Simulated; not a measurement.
# Run report: C2H5OSi (charge +1), single-point calculation

The run: single-point calculation of C2H5OSi, charge +1. Method and program: RKS r2SCAN-D4/def2-TZVPP.

The geometry comes from this level: PBE0-D4/def2-TZVP.

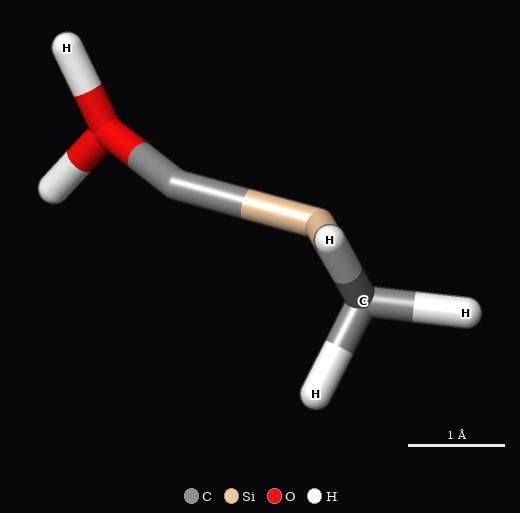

The structure as given in the input (stick view, seen at a tilt). Bond lengths as drawn: C–H 1.09 Å, C–O 1.39 Å, C–Si 1.64 to 1.86 Å and H–O 0.98 Å.

Input
```yaml
crystal:
  periodic: [false, false, false]
  atoms:
    - {symbol: C, position_ang: [0.100746, 1.618639, -1.255010]}
    - {symbol: Si, position_ang: [0.366504, 0.644850, 0.303341]}
    - {symbol: C, position_ang: [-0.080152, -0.900481, 0.638096]}
    - {symbol: O, position_ang: [-0.079041, -1.918770, 1.587138]}
    - {symbol: H, position_ang: [0.588119, 1.092952, -2.078346]}
    - {symbol: H, position_ang: [0.528101, 2.614831, -1.143182]}
    - {symbol: H, position_ang: [-0.973032, 1.691000, -1.438186]}
    - {symbol: H, position_ang: [0.489560, -2.691192, 1.402886]}
    - {symbol: H, position_ang: [-0.940806, -2.151828, 1.983264]}
basis:
  gaussian: {orbitals: def2-TZVPP}
total_charge: 1
hamiltonian: {xc: r2scan, dispersion: d4}
```

Launched with:
```bash
dft run in.yaml --threads 2 --pin off --events-out ev --progress --plain --max-ram 4352MiB
```

Output
```
Functional definition: r2SCAN
  name "r2SCAN"
  cite "Furness, Kaplan, Ning, Perdew & Sun, J. Phys. Chem. Lett. 11, 8208 (2020) doi:10.1021/acs.jpclett.0c02405"
  cite "Furness, Kaplan, Ning, Perdew & Sun, J. Phys. Chem. Lett. 11, 9248 (2020) doi:10.1021/acs.jpclett.0c03077"
  parent r2scan
  parameter k0 = 0.174
  parameter k1 = 0.065
  parameter a1 = 4.9479
  exchange = r2scan_x(k0 = k0, k1 = k1, a1 = a1)
  correlation = r2scan_c
1094 factors; their error is unknown
mean field evaluation 1: about -12039.4331 eV, gradient 1.1e2 eV
mean field evaluation 2: about -11969.3195 eV, gradient 1.8e2 eV
mean field evaluation 4: about -12059.8965 eV, gradient 4.7e1 eV
mean field evaluation 8: about -12066.8776 eV, gradient 8.5e-1 eV
mean field evaluation 16: about -12066.8548 eV, gradient 5.2e-4 eV
mean field -12066.85477217 eV, -443.4487336692 hartree, gradient 1.3e-5 eV, S^2 0.000000; 0 other end points of the search recorded, 0 dependent functions left out
reference -12066.85478392 eV, -443.4487341011 hartree; 19, 19 occupied and 186, 186 virtual orbitals, 1094 factors
Total energy: -12066.88602772 eV, -443.4498822895 hartree
```

Results in brief

| quantity | value |
| --- | --- |
| outcome | converged |
| total energy | −12066.8860 eV |
| mean-field energy | −12066.8548 eV |
| dispersion energy | −0.0312 eV |
| SCF solution under orbital rotations | stable |
| hardware | 2 threads of Arm Neoverse V1, 23 GiB of memory available, shared host |
| wall time | 4.5 s (CPU time 8.5 s) |
| peak memory | 0.22 GiB |
